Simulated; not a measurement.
# K_Al in SrAl₂S₄: formation energy and charge states

K on an Al site (K_Al) in SrAl₂S₄ (Cccm), in a supercell of 56 atoms. The energies are PBEsol results of an electronic-structure code. Formation energies are given with chemical potentials of the pure elements. For Al that is the Al-rich limit. Other conditions shift all charge states alike, by an amount that depends on the compounds of K too. The solid line is the lowest formation energy, dotted lines continue each charge state, and the slope is the charge.

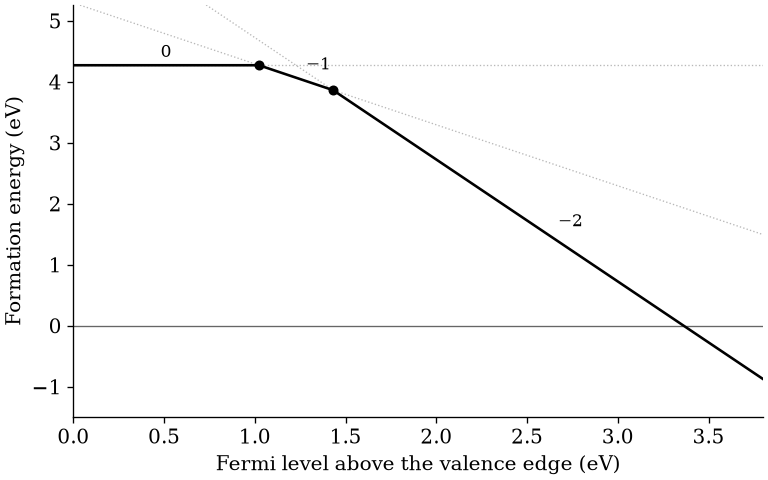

From the valence edge to the conduction edge the lowest charge state goes 0 → −1 → −2. The transition levels are ε(0/−1) = 1.02 eV and ε(−1/−2) = 1.43 eV above the valence edge. The formation energy is negative above about 3.4 eV; the crystal would take up the defect until the Fermi level leaves that range.

Charge states from 0 to −2 were run. The corrections for finite cell size reach 0.75 eV. PBEsol gives a gap of 3.80 eV, probably less than the measured one, and it can misplace deep levels by an eV or more. The chemical potential of K is that of the pure element; where a compound with the host's elements holds it more firmly, the true limit is lower, which raises all these energies alike and leaves the levels alone. Whether SrAl₂S₄ takes this structure at room conditions isn't tested here.

Values given without a source come from calculations.

Measured cost of this study's runs, whether or not they are used above, all on 4 threads of Arm Neoverse V1, shared host:

| run | level | formula | atoms | charge | k-mesh | cutoff | runs | wall time |
| --- | --- | --- | --- | --- | --- | --- | --- | --- |
| relaxation of atoms | PBEsol | KSr8Al15S32 | 56 | -2 | 1×1×1 | 420 eV | 1 | 99 s |
| relaxation of atoms | PBEsol, spin-polarised | KSr8Al15S32 | 56 | -1 | 1×1×1 | 420 eV | 1 | 6 min |
| relaxation of atoms | PBEsol | KSr8Al15S32 | 56 | 0 | 1×1×1 | 420 eV | 1 | 3.7 min |
| relaxation of atoms | PBEsol, spin-polarised | KSr8Al15S32 | 56 | 0 | 1×1×1 | 420 eV | 1 | 7.6 min |
| relaxation of atoms | PBEsol | SrAl2S4 | 28 | 0 | 1×1×2 | 420 eV | 1 | 8.6 s |
| SCF and bands | PBEsol | SrAl2S4 | 14 | 0 | 6×6×3 | 420 eV | 2 | 1.9 to 2 min each |
| SCF, from a saved state | PBEsol | KSr8Al15S32 | 56 | -2 | 2×2×2 | 420 eV | 1 | 81 s |
| SCF, from a saved state | PBEsol | KSr8Al15S32 | 56 | 0 | 2×2×2 | 420 eV | 3 | 84 s to 1.7 min each |
| SCF and fields at the nuclei, from a saved state | PBEsol, spin-polarised | KSr8Al15S32 | 56 | -1 | 2×2×2 | 420 eV | 1 | 3 min |
| SCF and fields at the nuclei, from a saved state | PBEsol, spin-polarised | KSr8Al15S32 | 56 | 0 | 2×2×2 | 420 eV | 1 | 3.6 min |
| SCF | PBEsol | SrAl2S4 | 28 | 0 | 2×2×4 | 420 eV | 1 | 21 s |
| place-levels (post-processing) | PBEsol | KSr8Al15S32 | 56 | 0 | – | – | 1 | 0.4 s |

Each time is that of one step. Some steps read the files of earlier runs, which need not all be listed here.
